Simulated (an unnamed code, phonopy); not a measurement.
## TlCl: gap against volume, fitted and tested on a withheld row

System: TlCl, 1 Tl and 1 Cl in the cell, space group Fm-3m. From the study “TlCl (Fm-3m): a volume series of phonon spectra”.

Method: DFT LDA, scalar-relativistic, plane waves, PAW (unnamed code). Settings shared by all rows: cutoff 420 eV. Imaginary modes appear at V/V0 = 0.97, 0.985 and 1, so too few stable volumes remain for a free-energy fit.

The table, with one value held back:

| volume (Å³/atom) | gap (eV) |
| --- | --- |
| 28.853 | 1.589 |
| 29.3 | ? |
| 29.746 | 1.725 |
| 30.192 | 1.789 |
| 30.638 | 1.850 |
| 31.233 | 1.927 |

**Question.** Fit the rows given and predict the gap at volume = 29.3 Å³/atom.

**Law.** While the same band edges bound the gap, it moves smoothly with the deformation; a parabola in u = ln(V/30.192) holds the slope and its change. In symbols, E_g = c0 + c1 u + c2 u², with gap in eV.

**Fit.** Least squares on 5 rows gives c0 = 1.78891, c1 = 4.21805 and c2 = -4.18671.

| volume (Å³/atom) | u | computed | fit | computed − fit |
| --- | --- | --- | --- | --- |
| 28.853 | -0.045363 | 1.589 | 1.5890 | 0.0000 |
| 29.746 | -0.014882 | 1.725 | 1.7252 | -0.0002 |
| 30.192 | 0 | 1.789 | 1.7889 | 0.0001 |
| 30.638 | 0.014664 | 1.850 | 1.8499 | 0.0001 |
| 31.233 | 0.033898 | 1.927 | 1.9271 | -0.0001 |

The slope at u = 0 is 4.22 eV per unit of ln V, the volume deformation potential of the gap.

**Prediction.** At volume = 29.3 Å³/atom, u = -0.029989, so the law predicts 1.6586 eV. The computed value is 1.659 eV, within one unit of its last digit of the prediction. The row lies between fitted rows, so this is an interpolation. The miss is of the size of the rounding of the printed values.

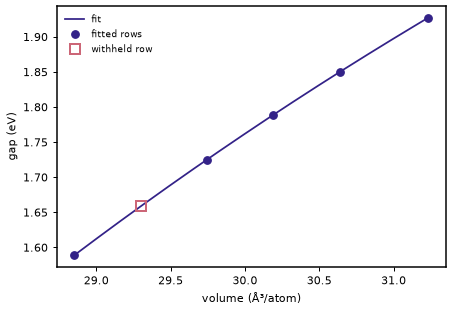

The rows, the fitted law and the withheld row.

Wall times in the study that this comes from, which may hold more runs than are used here (unnamed code, LDA, TlCl, 2 atoms, cutoff 420 eV), all on 2 threads of Arm Neoverse V2, shared host:

| run | k-mesh | q-mesh | runs | wall time |
| --- | --- | --- | --- | --- |
| SCF | 6×6×6 | – | 1 | 1.1 s |
| cell relaxation | 8×8×8 | – | 3 | 1.6 to 4.5 s each |
| DFPT phonons | 8×8×8 | 4×4×4 | 6 | 2.9 to 3.2 min each |
| SCF | 8×8×8 | – | 5 | 0.74 to 1.1 s each |

[Hosts, paths, dates, database ids (printed as entryN), source tags and the programs' standing remarks are cut or masked in the printed files.]

[A step with changed settings may run another functional than the one named; its input shows which.]
